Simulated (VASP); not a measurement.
Single-point calculation of CoO (part 1 of 2)

The run: single-point calculation of CoO (4 atoms in the cell). Method and program: Kohn-Sham DFT of a periodic cell, r2SCAN, VASP PAW PBE potentials, recommended, spin-polarised (VASP 6.6.1).

The structure derives from an entry of the Crystallography Open Database. It belongs to a series of runs on one base structure; here: spin_order = antiferromagnetic start, larger moments.

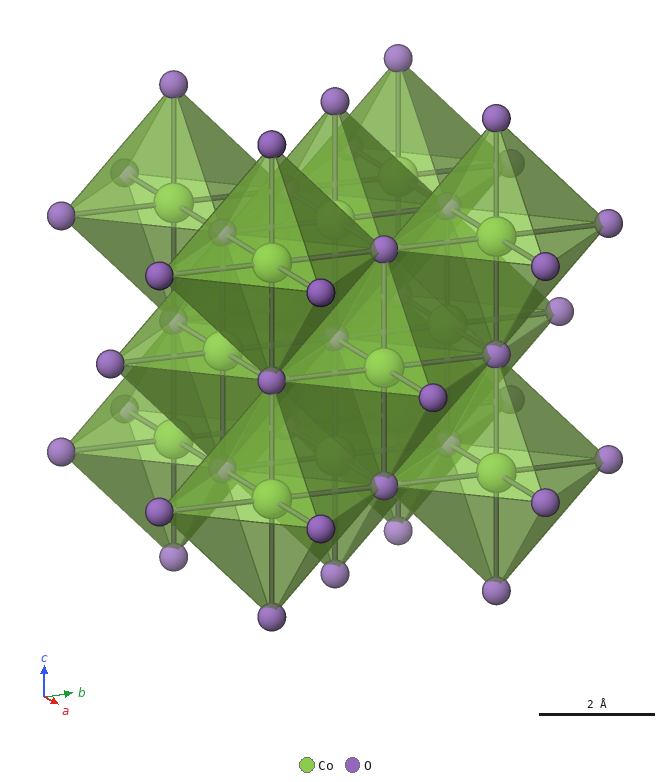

*The structure as given in the input (polyhedral view of the cell 2 times as large as that of the calculation, set on its symmetry axes, seen slightly off an axis; polyhedra are completed across the faces of the cell).*

INCAR:
```
ALGO     = Normal         # electronic algorithm
EDIFF    = 1E-7           # SCF threshold, eV
ENCUT    = 520            # plane-wave cutoff, eV
ISIF     = 2              # what is computed and relaxed
ISMEAR   = -1             # smearing method
ISPIN    = 2              # spin polarisation
LASPH    = T              # aspherical terms in the spheres
LCHARG   = F              # write CHGCAR
LMAXMIX  = 4              # l up to which the mixer works
LMIXTAU  = T            
LORBIT   = 11             # projections on sites
LREAL    = F              # projectors in reciprocal space
LWAVE    = F              # write WAVECAR
MAGMOM   = 3.5 -3.5 0 0   # initial moments
METAGGA  = R2SCAN         # meta-GGA
NELM     = 100            # most SCF steps
PREC     = Accurate       # precision mode
SIGMA    = 0.05           # smearing width, eV
```

KPOINTS:
```
k-points
0
Gamma
  8 8 8
```

POSCAR:
```
CoO
1.0
    2.1315000000      2.1315000000      4.2630000000
    2.1315000000     -2.1315000000      0.0000000000
    2.1315000000      2.1315000000      0.0000000000
Co O
2 2
Direct
    0.0000000000      0.0000000000      0.0000000000
    0.5000000000      0.5000000000      0.0000000000
    0.5000000000      0.0000000000      0.5000000000
    0.0000000000      0.5000000000      0.5000000000
```

Run on 1 thread of Intel Xeon @ 2.50GHz (Skylake/Cascade Lake), 192 GiB of memory available, shared host.

Command:
```bash
cat potpaw_PBE.64/Co/POTCAR potpaw_PBE.64/O/POTCAR > POTCAR
mpirun -np 1 vasp_std > vasp.out
```

OSZICAR:
```
N       E                     dE             d eps       ncg     rms          rms(c)
DAV:   1     0.244089496309E+03    0.24409E+03   -0.15033E+04  5740   0.198E+03
DAV:   2    -0.167105603565E+02   -0.26080E+03   -0.24624E+03  5832   0.410E+02
DAV:   3    -0.525533589178E+02   -0.35843E+02   -0.34343E+02  6920   0.171E+02
DAV:   4    -0.542236759928E+02   -0.16703E+01   -0.16327E+01  7176   0.371E+01
DAV:   5    -0.542757507893E+02   -0.52075E-01   -0.51923E-01  7699   0.599E+00    0.224E+01
DAV:   6    -0.446608482517E+02    0.96149E+01   -0.97801E+01  8318   0.147E+02    0.308E+01
DAV:   7    -0.413611185184E+02    0.32997E+01   -0.29014E+01  7288   0.106E+02    0.122E+01
DAV:   8    -0.420545406043E+02   -0.69342E+00   -0.32114E+00  6189   0.165E+01    0.696E+00
DAV:   9    -0.422354604469E+02   -0.18092E+00   -0.21284E+00  8757   0.155E+01    0.298E+00
DAV:  10    -0.422161546390E+02    0.19306E-01   -0.17040E-01  7123   0.590E+00    0.148E+00
DAV:  11    -0.422093226913E+02    0.68319E-02   -0.90615E-02  8350   0.355E+00    0.720E-01
DAV:  12    -0.422121932941E+02   -0.28706E-02   -0.10540E-02  8422   0.154E+00    0.313E-01
DAV:  13    -0.422119373739E+02    0.25592E-03   -0.12756E-03  7307   0.540E-01    0.220E-01
DAV:  14    -0.422125024059E+02   -0.56503E-03   -0.14238E-03  7346   0.388E-01    0.589E-02
DAV:  15    -0.422125334979E+02   -0.31092E-04   -0.16283E-04  7770   0.185E-01    0.262E-02
DAV:  16    -0.422125580200E+02   -0.24522E-04   -0.18853E-05  7198   0.663E-02    0.126E-02
DAV:  17    -0.422125618746E+02   -0.38546E-05   -0.57171E-06  8125   0.458E-02    0.572E-03
DAV:  18    -0.422125614170E+02    0.45757E-06   -0.12301E-06  8266   0.155E-02    0.229E-03
DAV:  19    -0.422125604759E+02    0.94111E-06   -0.24729E-07  4699   0.969E-03    0.830E-04
DAV:  20    -0.422125606492E+02   -0.17328E-06   -0.57941E-08  3123   0.342E-03    0.740E-04
DAV:  21    -0.422125605651E+02    0.84078E-07   -0.22673E-08  3090   0.335E-03
   1 F= -.42212561E+02 E0= -.42203635E+02  d E =-.178511E-01  mag=    -0.0000
```

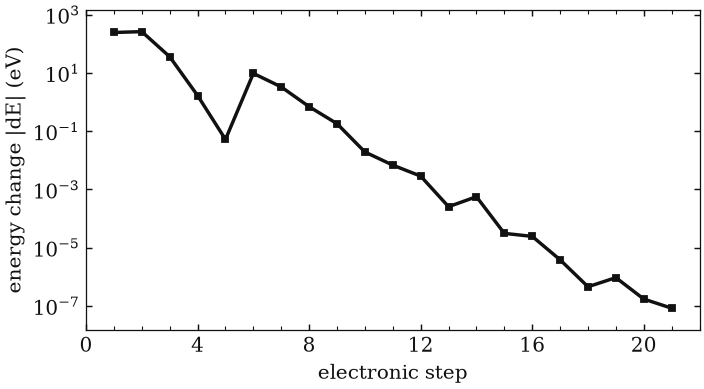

*Convergence of the self-consistent field: energy change |dE| against the electronic step.*

It takes 21 electronic steps. The density is held fixed in the first few steps, and dE rises again when its update begins.

Parts of OUTCAR:
```
EDIFF = 1E-7
   ENCUT = 520
   ISIF = 2
   ISMEAR = -1
   ISPIN = 2
   LASPH = T
   LORBIT = 11
   LREAL = F
   METAGGA = R2SCAN
   NELM = 100
   PREC = Accurate

 ion  position               nearest neighbor table
   1  0.000  0.000  0.000-   4 2.13   3 2.13   4 2.13   4 2.13   4 2.13   3 2.13   2 3.01   2 3.01
                             2 3.01   2 3.01   2 3.01   2 3.01   2 3.01   2 3.01
   2  0.500  0.500  0.000-   3 2.13   3 2.13   4 2.13   3 2.13   3 2.13   4 2.13   1 3.01   1 3.01
                             1 3.01   1 3.01   1 3.01   1 3.01   1 3.01   1 3.01
   3  0.500  0.000  0.500-   2 2.13   1 2.13   2 2.13   2 2.13   2 2.13   1 2.13
   4  0.000  0.500  0.500-   1 2.13   1 2.13   2 2.13   1 2.13   1 2.13   2 2.13

  LATTYP: Found a simple tetragonal cell.
 ALAT       =     3.0143962082
 C/A-ratio  =     1.4142135624

  Lattice vectors:

 A1 = (   2.1315000000,  -2.1315000000,   0.0000000000)
 A2 = (   2.1315000000,   2.1315000000,   0.0000000000)
 A3 = (   0.0000000000,   0.0000000000,   4.2630000000)

Analysis of symmetry for initial positions (statically):
=====================================================================
 Subroutine PRICEL returns following result:

  LATTYP: Found a face centered cubic cell.
 ALAT       =     4.2630000000

  Lattice vectors:

 A1 = (   2.1315000000,   0.0000000000,   2.1315000000)
 A2 = (   2.1315000000,   2.1315000000,   0.0000000000)
 A3 = (   0.0000000000,   2.1315000000,   2.1315000000)

   2 primitive cells build up your supercell.

 Routine SETGRP: Setting up the symmetry group for a
 simple tetragonal supercell.

 Subroutine GETGRP returns: Found 16 space group operations
 (whereof 16 operations were pure point group operations)
 out of a pool of 16 trial point group operations.

The static configuration has the point symmetry D_4h.

Analysis of symmetry for dynamics (positions and initial velocities):
=====================================================================
 Subroutine PRICEL returns following result:

  LATTYP: Found a face centered cubic cell.
 ALAT       =     4.2630000000

  Lattice vectors:

 A1 = (   2.1315000000,   0.0000000000,   2.1315000000)
 A2 = (   2.1315000000,   2.1315000000,   0.0000000000)
 A3 = (   0.0000000000,   2.1315000000,   2.1315000000)

   2 primitive cells build up your supercell.

 Routine SETGRP: Setting up the symmetry group for a
 simple tetragonal supercell.

 Subroutine GETGRP returns: Found 16 space group operations
 (whereof 16 operations were pure point group operations)
 out of a pool of 16 trial point group operations.

The dynamic configuration has the point symmetry D_4h.

Analysis of structural, dynamic, and magnetic symmetry:
=====================================================================
 Subroutine PRICEL returns following result:

  LATTYP: Found a face centered cubic cell.
 ALAT       =     4.2630000000

  Lattice vectors:

 A1 = (   2.1315000000,   0.0000000000,   2.1315000000)
 A2 = (   2.1315000000,   2.1315000000,   0.0000000000)
 A3 = (   0.0000000000,   2.1315000000,   2.1315000000)

   2 primitive cells build up your supercell.

 Routine SETGRP: Setting up the symmetry group for a
 simple tetragonal supercell.

 Subroutine GETGRP returns: Found 16 space group operations
 (whereof 16 operations were pure point group operations)
 out of a pool of 16 trial point group operations.

The overall configuration has the point symmetry D_4h.

 Subroutine INISYM returns: Found 16 space group operations
 (whereof 16 operations are pure point group operations),
 and found     2 'primitive' translations

----------------------------------------------------------------------------------------

                                     Primitive cell

  volume of cell :      19.3681

  direct lattice vectors                    reciprocal lattice vectors
     2.131500000  0.000000000  2.131500000     0.234576589 -0.234576589  0.234576589
     2.131500000  2.131500000  0.000000000     0.234576589  0.234576589 -0.234576589
     0.000000000  2.131500000  2.131500000    -0.234576589  0.234576589  0.234576589

  length of vectors
     3.014396208  3.014396208  3.014396208     0.406298571  0.406298571  0.406298571

  position of ions in fractional coordinates (direct lattice)
     0.000000000  0.000000000  0.000000000
     0.500000000  0.500000000  0.500000000

  ion indices of the primitive-cell ions
   primitive index   ion index
                 1           1
                 2           3

----------------------------------------------------------------------------------------

 KPOINTS: k-points

Automatic generation of k-mesh.
 Grid dimensions read from file:
 generate k-points for:    8    8    8

 Generating k-lattice:

  Cartesian coordinates                     Fractional coordinates (reciprocal lattice)
     0.000000000  0.000000000  0.029322074     0.125000000  0.000000000  0.000000000
     0.029322074 -0.029322074  0.000000000     0.000000000  0.125000000  0.000000000
     0.029322074  0.029322074 -0.029322074     0.000000000  0.000000000  0.125000000

  Length of vectors
     0.029322074  0.041467674  0.050787321

  Shift w.r.t. Gamma in fractional coordinates (k-lattice)
     0.000000000  0.000000000  0.000000000

 Subroutine IBZKPT returns following result:
 ===========================================

 Found     75 irreducible k-points:

 Following reciprocal coordinates:
            Coordinates               Weight
  0.000000  0.000000  0.000000      1.000000
  0.125000  0.000000  0.000000      2.000000
  0.250000  0.000000  0.000000      2.000000
  0.375000  0.000000  0.000000      2.000000
  0.500000  0.000000  0.000000      1.000000
  0.000000  0.125000  0.000000      4.000000
  0.125000  0.125000  0.000000      8.000000
  0.250000  0.125000  0.000000      8.000000
  0.375000  0.125000  0.000000      8.000000
  0.500000  0.125000  0.000000      4.000000
  0.000000  0.250000  0.000000      4.000000
  0.125000  0.250000  0.000000      8.000000
  0.250000  0.250000  0.000000      8.000000
  0.375000  0.250000  0.000000      8.000000
  0.500000  0.250000  0.000000      4.000000
  0.000000  0.375000  0.000000      4.000000
  0.125000  0.375000  0.000000      8.000000
  0.250000  0.375000  0.000000      8.000000
  0.375000  0.375000  0.000000      8.000000
  0.500000  0.375000  0.000000      4.000000
  0.000000  0.500000  0.000000      2.000000
  0.125000  0.500000  0.000000      4.000000
  0.250000  0.500000  0.000000      4.000000
  0.375000  0.500000  0.000000      4.000000
 [... further k-points ...]
   k-points           NKPTS =     75   k-points in BZ     NKDIM =     75   number of bands    NBANDS=     19
   number of dos      NEDOS =    301   number of ions     NIONS =      4
   total plane-waves  NPLWV =  23040
   dimension x,y,z NGX =    40 NGY =   24 NGZ =   24
   dimension x,y,z NGXF=    80 NGYF=   48 NGZF=   48
   ions per type =               2   2
   NGX,Y,Z   is equivalent  to a cutoff of  12.74, 13.24, 13.24 a.u.
   NGXF,Y,Z  is equivalent  to a cutoff of  25.47, 26.47, 26.47 a.u.
 SYSTEM =  unknown system
   PREC   = accura    normal or accurate (medium, high low for compatibility)
   ISTART =      0    job   : 0-new  1-cont  2-samecut
   ICHARG =      2    charge: 1-file 2-atom 10-const
   ISPIN  =      2    spin polarized calculation?
   LNONCOLLINEAR =      F non collinear calculations
   LSORBIT =      F    spin-orbit coupling
   LASPH  =      T    aspherical Exc in radial PAW
   ENCUT  =  520.0 eV  38.22 Ry    6.18 a.u.   9.71  5.60  5.60*2*pi/ulx,y,z
   NELM   =    100;   NELMIN=  2; NELMDL= -5     # of ELM steps
   EDIFF  = 0.1E-06   stopping-criterion for ELM
   LREAL  =      F    real-space projection
   EDIFFG = 0.1E-05   stopping-criterion for IOM
   NSW    =      0    number of steps for IOM
   IBRION =     -1    ionic relax: 0-MD 1-quasi-New 2-CG
   NFREE  =      0    steps in history (QN), initial steepest desc. (CG)
   ISIF   =      2    stress and relaxation
   ISYM   =      2    0-nonsym 1-usesym 2-fastsym
   POTIM  = 0.5000    time-step for ionic-motion
   TEBEG  =    0.0;   TEEND  =   0.0 temperature during run
   PSTRESS=    0.0 pullay stress
   NELECT =      30.0000    total number of electrons
   NUPDOWN=      -1.0000    fix difference up-down
   EMIN   =  10.00;   EMAX   =-10.00  energy-range for DOS
   EFERMI =   0.00;   METHOD = LEGACY
   ISMEAR =    -1;   SIGMA  =   0.05  broadening in eV -4-tet -1-fermi 0-gaus
   EFERMI_NEDOS =   21; number of points for ismear=-14 and -15
   IALGO  =     38    algorithm
   IMIX   =      4    mixing-type and parameters
     AMIX     =   0.40;   BMIX     =  1.00
     AMIX_MAG =   1.60;   BMIX_MAG =  1.00
  volume/ion in A,a.u.               =       9.68        65.35
  Fermi-wavevector in a.u.,A,eV,Ry     =   1.503407  2.841027 30.752334  2.260233
  Thomas-Fermi vector in A             =   2.614521
   LORBIT       =     11    0 simple, 1 ext, 2 COOP (PROOUT), +10 PAW based schemes
   METAGGA = R2SCAN    functional components
   LHFCALC =     F    Hartree Fock is set to
   AEXX    =    0.0000 exact exchange contribution
   IVDW    =     0    specifies the selected vdW correction
   LEPSILON=     F    determine dielectric tensor
   LRPA    =     F    only Hartree local field effects (RPA)
 spin polarized calculation
  energy-cutoff  :      520.00
  volume of cell :       38.74
```
